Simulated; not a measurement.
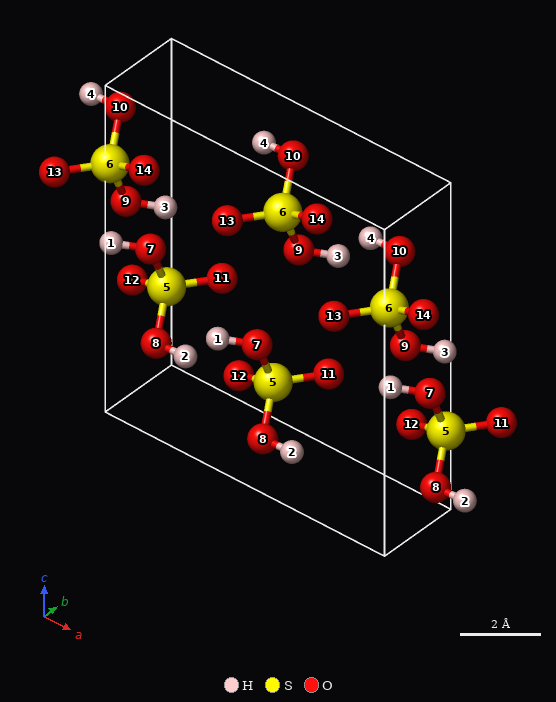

**Figure 1.** The input geometry (ball-and-stick view of the cell 2 times as large as that of the calculation, set on its symmetry axes, seen slightly off an axis; atoms are numbered from 1 in the order of the input). Near neighbours in the crystal (not all of them lie inside the picture): H has 1 O at 1.00 Å; S has 4 O at 1.43 to 1.54 Å; O has 1 H at 1.00 Å and 1 S at 1.54 Å; O has 1 S at 1.43 Å.

Run report: H2SO4, field-gradient calculation

H2SO4 (C2/c, 14 atoms in the cell), computed with DFT, PBE, plane waves, PAW, no spin polarisation.

The structure derives from a Materials Project entry. Figures and captions count atoms from 1; the log counts them from 0 in places.

The program's output:
```
Engine: dft, x86_64-unknown-linux-gnu
Pseudopotentials: kind: paw
Pseudopotential: H, paw, valence charge 1, recommended cutoff 420 eV (normal), H.paw
Pseudopotential: S, paw, valence charge 6, recommended cutoff 420 eV (normal), S.paw
Pseudopotential: O, paw, valence charge 6, recommended cutoff 420 eV (normal), O.paw
Functional definition: PBE
  parameter kappa = 0.804
  parameter beta = 0.06672455060314922
  exchange = pbe_x(kappa = kappa, mu = beta*pi^2/3)
  correlation = pbe_c(beta = beta)
Crystal: 14 atoms, lattice volume = 149.118 Å³
Basis set: ecut = 420 eV, 2923 PW (Γ), exchange–correlation on 64×64×120 points (8 copies of the dense FFT grid, shifted against one another)
Bands: 46, of which v1, the nominal top of the filled ones, is band 32 counted from 1 (31 counted from 0)
Symmetry: 1 space group operations
k-points: 38 of 75 (time reversal used)
Non-local potential: H, projectors of the file, l = 0: 2, l = 1: 1
Non-local potential: S, projectors of the file, l = 0: 2, l = 1: 2, l = 2: 2
Non-local potential: O, projectors of the file, l = 0: 2, l = 1: 2, l = 2: 1
PAW form: soft (Blöchl's): semilocal exchange-correlation on the pseudo side does not see the compensation charge
PAW one-centre angular grid: H, 110 points (default); XC on 64 Gauss nodes
PAW one-centre angular grid: S, 110 points (default); XC on 64 Gauss nodes
PAW one-centre angular grid: O, 110 points (default); XC on 64 Gauss nodes
Initial density: superposition of atomic densities (neutral atoms: chi_scale 0, normalization atom), corrected by the library's trained network
Initial wavefunctions: pseudopotential atomic-orbital guess
Functional: x = pbe(κ = 0.804, μ = 0.2195149727645171), c = pbe(β = 0.06672455060314922)
SCF iter   1: F=—  HF=-6402.865194 eV  |F-HF|=—  |Δ(HF+E_count)|=         —  Δρ=2.40e-3  dr2=2.70e-3  ethr=1.77e-3  ⟨swp⟩=6.2  Hψ=8785  notcnv=0  defer=46
preconditioner: auto → Resta (q_TF=auto, 2.370 Å⁻¹)  ε∞=2.8  [insulator: Δε(μ)=6.564 eV  Ē_g=18.119 eV  σ=0.020 eV  W_gap=1.00  n_scr=30 (ndim 8)  ℏωp=24.3 eV  f_vac=0.169  D(μ)=0.00/eV (n_scr^D=0)  ε∞_Penn≈2.8]
SCF iter   2: F=—  HF=-6402.851622 eV  |F-HF|=—  |Δ(HF+E_count)|=   1.36e-2  Δρ=1.18e-3  dr2=7.12e-4  ethr=4.23e-6  ⟨swp⟩=2.6  Hψ=3591  notcnv=0  defer=222
SCF iter   3: F=—  HF=-6402.858261 eV  |F-HF|=—  |Δ(HF+E_count)|=   6.64e-3  Δρ=3.38e-4  dr2=9.22e-5  ethr=1.11e-6  ⟨swp⟩=2.0  Hψ=2942  notcnv=0  defer=222
SCF iter   4: F=—  HF=-6402.858449 eV  |F-HF|=—  |Δ(HF+E_count)|=   1.88e-4  Δρ=1.08e-4  dr2=1.02e-5  ethr=1.44e-7  ⟨swp⟩=2.3  Hψ=2793  notcnv=0  defer=222
SCF iter   5: F=—  HF=-6402.858451 eV  |F-HF|=—  |Δ(HF+E_count)|=   2.68e-6  Δρ=4.88e-5  dr2=2.45e-6  ethr=1.59e-8  ⟨swp⟩=2.0  Hψ=2717  notcnv=0  defer=222
SCF iter   6: F=—  HF=-6402.858451 eV  |F-HF|=—  |Δ(HF+E_count)|=   6.86e-8  Δρ=9.81e-6  dr2=1.46e-7  ethr=3.83e-9  ⟨swp⟩=2.0  Hψ=2644  notcnv=0  defer=222
SCF iter   7: F=-6402.858451 eV  HF=-6402.858451 eV  |F-HF|=3.46e-8  |Δ(HF+E_count)|=   7.23e-8  Δρ=6.69e-6  dr2=5.25e-8  ethr=1.56e-10  ⟨swp⟩=11.5  Hψ=7460  notcnv=0
SCF 1 converged in 7 iterations: F = -6402.858451 eV  dr2 = 5.25e-8
  greatest PAW one-centre occupation: 0.876 electrons in one spin orbital (limit 2), on the O atom at site 11 (counted from 0), in its partial waves of l = 0
SCF converged after 7 iterations
Free energy (F): -6402.858451 eV
Harris-Foulkes:  -6402.858451 eV  (|F-HF|=3.46e-8)
Internal energy: -6402.858451 eV  (E = F + TS)
E sigma→0 (E₀):  -6402.858451 eV
Fermi energy:    3.838196 eV
--- Per-component energies (eV) ---
  E_band       = -457.839805
  E_kinetic    = 1707.254393
  E_local      = -4533.878714  (includes V_loc(G=0)·N_el)
  E_nonlocal   = 444.317431
  E_hartree    = 1603.533764
  E_xc         = -821.024436
  E_vxc        = -975.920453  (∫ρ·V_xc dr)
  E_paw        = -2473.910626  (= ΣΔE_a)
  E_vpaw       = -306.695355  (= ΣTr[D̂ρ^β])
  E_aug_tail   = 0.015521  (compensation charges beyond the density's cutoff)
  E_ewald      = -2329.165784
  E_smearing   = -0.000000  (= −TS)
  E_closure    = -0.000000  (closes the sum)
  Σ components = -6402.858451   (vs F -6402.858451, Δ=0.00e0)
--- Forces (eV/Å), atoms counted from 1 ---
  atom   1  H     -0.22858464    -0.07249316    -0.09288634
  atom   2  H      0.22864995    -0.07251116     0.09291930
  atom   3  H      0.22862042     0.07250079     0.09290777
  atom   4  H     -0.22860603     0.07250207    -0.09289452
  atom   5  S      0.00004234    -0.29756766    -0.00003984
  atom   6  S      0.00002524     0.29756039    -0.00000025
  atom   7  O      0.02254289    -0.37018973     0.64869044
  atom   8  O     -0.02267566    -0.37019642    -0.64877576
  atom   9  O     -0.02263608     0.37020494    -0.64875089
  atom  10  O      0.02256937     0.37019294     0.64869972
  atom  11  O      0.86153938     0.59529928     0.51322403
  atom  12  O     -0.86152147     0.59524963    -0.51317750
  atom  13  O     -0.86153246    -0.59525059    -0.51319135
  atom  14  O      0.86155083    -0.59530606     0.51322138
  max |Σ_I F_I| component: 5.38e-5 eV/Å
--- Stress (GPa, compression-positive) ---
        7.802683      -0.000047       1.232503
       -0.000046       6.024769       0.000005
        1.232500       0.000005       6.240334
  P = ⅓ Tr σ = 6.6893 GPa (66.893 kbar)
--- PAW observables at the nuclei: V_zz in 10²¹ V/m², potentials from the cell's mean, atoms counted from 1 ---
  atom   1  H  V_zz =    +2.882210   η = 0.1377   by run symmetry: not_imposed   C_q = +0.1992 MHz
            electrostatic potential = -33.898764 V   contact ρ = none
  atom   2  H  V_zz =    +2.882272   η = 0.1377   by run symmetry: not_imposed   C_q = +0.1992 MHz
            electrostatic potential = -33.898714 V   contact ρ = none
  atom   3  H  V_zz =    +2.882244   η = 0.1377   by run symmetry: not_imposed   C_q = +0.1992 MHz
            electrostatic potential = -33.898759 V   contact ρ = none
  atom   4  H  V_zz =    +2.882229   η = 0.1377   by run symmetry: not_imposed   C_q = +0.1992 MHz
            electrostatic potential = -33.898717 V   contact ρ = none
  atom   5  S  V_zz =    -4.972376   η = 0.6484   by run symmetry: not_imposed   C_q = +8.3441 MHz
            electrostatic potential = -1621.400542 V   contact ρ = none
  atom   6  S  V_zz =    -4.972411   η = 0.6484   by run symmetry: not_imposed   C_q = +8.3441 MHz
            electrostatic potential = -1621.400569 V   contact ρ = none
  atom   7  O  V_zz =   +15.163656   η = 0.7901   by run symmetry: not_imposed   C_q = -9.3790 MHz
            electrostatic potential = -616.018949 V   contact ρ = none
  atom   8  O  V_zz =   +15.163618   η = 0.7901   by run symmetry: not_imposed   C_q = -9.3790 MHz
            electrostatic potential = -616.018210 V   contact ρ = none
  atom   9  O  V_zz =   +15.163641   η = 0.7901   by run symmetry: not_imposed   C_q = -9.3790 MHz
            electrostatic potential = -616.018534 V   contact ρ = none
  atom  10  O  V_zz =   +15.163638   η = 0.7901   by run symmetry: not_imposed   C_q = -9.3790 MHz
            electrostatic potential = -616.018757 V   contact ρ = none
  atom  11  O  V_zz =   +13.090169   η = 0.0621   by run symmetry: not_imposed   C_q = -8.0966 MHz
            electrostatic potential = -617.006306 V   contact ρ = none
  atom  12  O  V_zz =   +13.090241   η = 0.0621   by run symmetry: not_imposed   C_q = -8.0966 MHz
            electrostatic potential = -617.006736 V   contact ρ = none
  atom  13  O  V_zz =   +13.090236   η = 0.0621   by run symmetry: not_imposed   C_q = -8.0966 MHz
            electrostatic potential = -617.006736 V   contact ρ = none
  atom  14  O  V_zz =   +13.090131   η = 0.0621   by run symmetry: not_imposed   C_q = -8.0965 MHz
            electrostatic potential = -617.006071 V   contact ρ = none
--- Band table (eV; the first three rows and the last of 38) ---
  k-point 0: bands = ["-22.4350", "-22.3524", "-18.8450", "-18.6501", "-18.1395", "-18.1199", "-17.9859", "-17.9766", "-9.9586", "-9.6193", "-7.8687", "-7.7227", "-5.0506", "-4.8853", "-4.8207", "-4.6783", "-3.4406", "-3.2854", "-2.1886", "-2.0104", "-1.8627", "-1.7380", "-1.7213", "-1.2541", "-1.0326", "-0.9048", "-0.3695", "-0.1919", "-0.0740", "0.0814", "0.3138", "0.3738", "7.0978", "8.9634", "9.4494", "9.7068", "9.8882", "9.9169", "10.1588", "10.6397", "11.2884", "11.7845", "12.4972", "13.0703", "14.0424", "14.1402"]
  k-point 1: bands = ["-22.4150", "-22.3737", "-18.7973", "-18.7002", "-18.1331", "-18.1235", "-17.9836", "-17.9790", "-9.8777", "-9.7085", "-7.8292", "-7.7565", "-5.0023", "-4.9023", "-4.8191", "-4.7305", "-3.4313", "-3.3663", "-1.9620", "-1.9492", "-1.8686", "-1.7402", "-1.6168", "-1.2213", "-1.1602", "-1.1049", "-0.3620", "-0.2718", "-0.0188", "0.0612", "0.3293", "0.3601", "7.5073", "8.4103", "9.5648", "9.7549", "9.8075", "9.9102", "10.2240", "10.5433", "11.3528", "11.5354", "13.1999", "13.2420", "13.7164", "14.0034"]
  k-point 2: bands = ["-22.3940", "-22.3251", "-18.8273", "-18.6696", "-18.2455", "-18.1917", "-17.9957", "-17.9922", "-9.7315", "-9.4416", "-7.8132", "-7.6473", "-5.1569", "-5.0227", "-4.8638", "-4.7352", "-3.4726", "-3.3415", "-2.1570", "-2.0343", "-1.9157", "-1.8963", "-1.7306", "-1.2775", "-1.1861", "-0.9386", "-0.2441", "-0.1981", "0.0095", "0.0918", "0.3555", "0.4207", "7.6895", "9.0983", "9.5156", "9.7511", "9.8738", "10.0498", "10.1357", "10.5594", "11.3776", "11.7562", "12.4689", "12.9975", "13.6089", "14.0802"]
  k-point 37: bands = ["-22.2798", "-22.2669", "-18.7936", "-18.7454", "-18.4324", "-18.3734", "-18.0447", "-18.0301", "-9.1012", "-8.9819", "-7.5579", "-7.3748", "-5.6120", "-5.5634", "-4.8283", "-4.7248", "-3.5241", "-3.2910", "-2.8191", "-2.6411", "-2.1285", "-1.8551", "-1.4174", "-1.3566", "-1.1304", "-1.0822", "-0.3317", "-0.0346", "0.1898", "0.2745", "0.4177", "0.4617", "9.0992", "9.2844", "9.7157", "9.8828", "10.1343", "10.3137", "10.3982", "10.6972", "11.2888", "11.9200", "12.1230", "12.2793", "13.0320", "13.3886"]
--- Löwdin populations: 14 sites ---
  site symbol       q [e]
     0      H      0.5874
     1      H      0.5874
     2      H      0.5874
     3      H      0.5874
     4      S      3.4551
     5      S      3.4551
     6      O      6.6394
     7      O      6.6394
     8      O      6.6394
     9      O      6.6394
    10      O      6.7258
    11      O      6.7258
    12      O      6.7258
    13      O      6.7258
  spilling = 0.019992 (of n_electrons = 64.000000)
```

File populations.tsv:
```
# site	symbol	l	j	q
# orbitals = lowdin
# n_electrons = 64.000000
# spilling = 0.019992
0	H	0_1S	-	0.587365
1	H	0_1S	-	0.587368
2	H	0_1S	-	0.587367
3	H	0_1S	-	0.587366
4	S	0_3S	-	0.963410
4	S	1_3P	-	2.491716
5	S	0_3S	-	0.963410
5	S	1_3P	-	2.491717
6	O	0_2S	-	1.675870
6	O	1_2P	-	4.963514
7	O	0_2S	-	1.675868
7	O	1_2P	-	4.963500
8	O	0_2S	-	1.675869
8	O	1_2P	-	4.963506
9	O	0_2S	-	1.675870
9	O	1_2P	-	4.963511
10	O	0_2S	-	1.740783
10	O	1_2P	-	4.985034
11	O	0_2S	-	1.740784
11	O	1_2P	-	4.985043
12	O	0_2S	-	1.740784
12	O	1_2P	-	4.985043
13	O	0_2S	-	1.740783
13	O	1_2P	-	4.985028
```

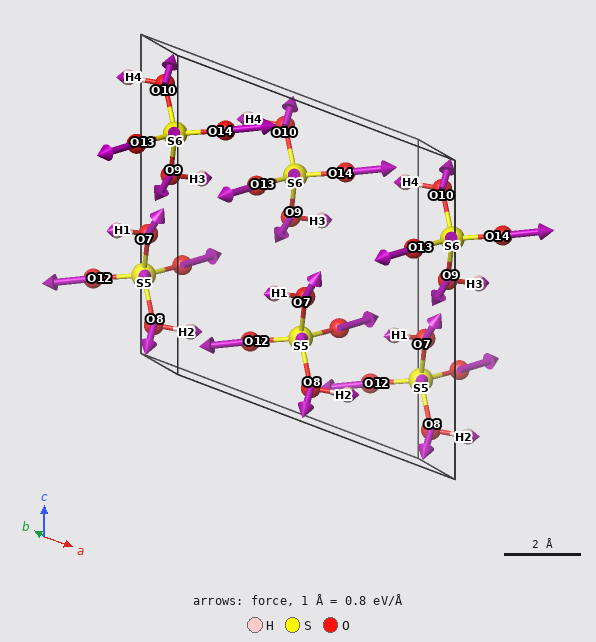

**Figure 2.** Forces on the atoms as pink arrows (ball-and-stick view of the cell 2 times as large as that of the calculation, set on its symmetry axes, seen at an oblique angle; atoms are numbered from 1 in the order of the input). The largest act on O11, O12, O13, O14 (1.17 eV/Å); O7, O8, O9, O10 (0.75 eV/Å). The geometry is not a stationary point of this energy.

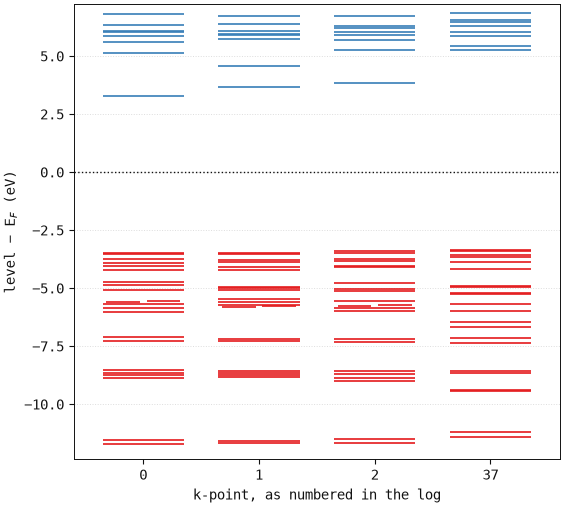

**Figure 3.** Kohn–Sham levels near the Fermi level (dotted) at the few k-points that the log prints; levels within 0.02 eV of each other stand side by side. Among these points the highest filled and lowest empty levels are 6.64 eV apart; the gap on the full mesh, 6.56 eV, has an edge at a point that isn't printed.

This output came from the following input.

Input file:
```yaml
crystal:
  lattice:
    - [4.051318064, -2.32243202, 0.0]
    - [4.051318064, 2.32243202, 0.0]
    - [-3.1630970215, 0.0, 7.9242713234]
  atoms:
    - { symbol: H, position: [0.21560923, 0.51857473, 0.36488867] }
    - { symbol: H, position: [0.48142527, 0.78439077, 0.13511133] }
    - { symbol: H, position: [0.78439077, 0.48142527, 0.63511133] }
    - { symbol: H, position: [0.51857473, 0.21560923, 0.86488867] }
    - { symbol: S, position: [0.07226982, 0.92773018, 0.25] }
    - { symbol: S, position: [0.92773018, 0.07226982, 0.75] }
    - { symbol: O, position: [0.26247129, 0.71736293, 0.3897153] }
    - { symbol: O, position: [0.28263707, 0.73752871, 0.1102847] }
    - { symbol: O, position: [0.73752871, 0.28263707, 0.6102847] }
    - { symbol: O, position: [0.71736293, 0.26247129, 0.8897153] }
    - { symbol: O, position: [0.07298248, 0.24811282, 0.32361437] }
    - { symbol: O, position: [0.75188718, 0.92701752, 0.17638563] }
    - { symbol: O, position: [0.92701752, 0.75188718, 0.67638563] }
    - { symbol: O, position: [0.24811282, 0.07298248, 0.82361437] }
  symmetry: { detect: false }
kpoints:
  mp_grid: { grid: [5, 5, 3] }
scf:
  occupations: { method: fermi_dirac, width: 0.02 }
hamiltonian:
  xc: pbe
  pseudopotentials: { kind: paw, frozen_core: stored }
output:
  forces: true
  stress: true
  populations: true
  efg:
    quadrupole_moments_barn: { H: 0.00285783, S: -0.0694, O: -0.02558 }
```

Run as:
```bash
dft run input.yaml --threads 1 --pin off --max-ram 3072MiB --backend cpu --events-out ev --progress --plain --runs-dir out
```

Results in brief:

- outcome: converged
- space group (tolerance 0.01 Å): C2/c (15)
- electrons treated: 64
- free energy: −6402.8585 eV
- Fermi energy: 3.838 eV
- gap on the k-point mesh: 6.56 eV
- pressure: 6.69 GPa
- field gradient V_zz (10²¹ V/m²): H 2.88, H 2.88, H 2.88, H 2.88, S −4.97, S −4.97, O 15.16, O 15.16 (the first 8 of 14 sites)
- largest force (length of the vector), held atoms and coordinates included: 1.166 eV/Å
- hardware: 1 thread of AMD EPYC (Zen 4), 64 GiB of memory available, shared host
- wall time: 17 s
- peak memory: 0.51 GiB

Notes:

Settings chosen away from the usual ones: crystal.symmetry = {"detect": false}. The cell is under a pressure of 6.7 GPa at this level, so it is not at its equilibrium volume.
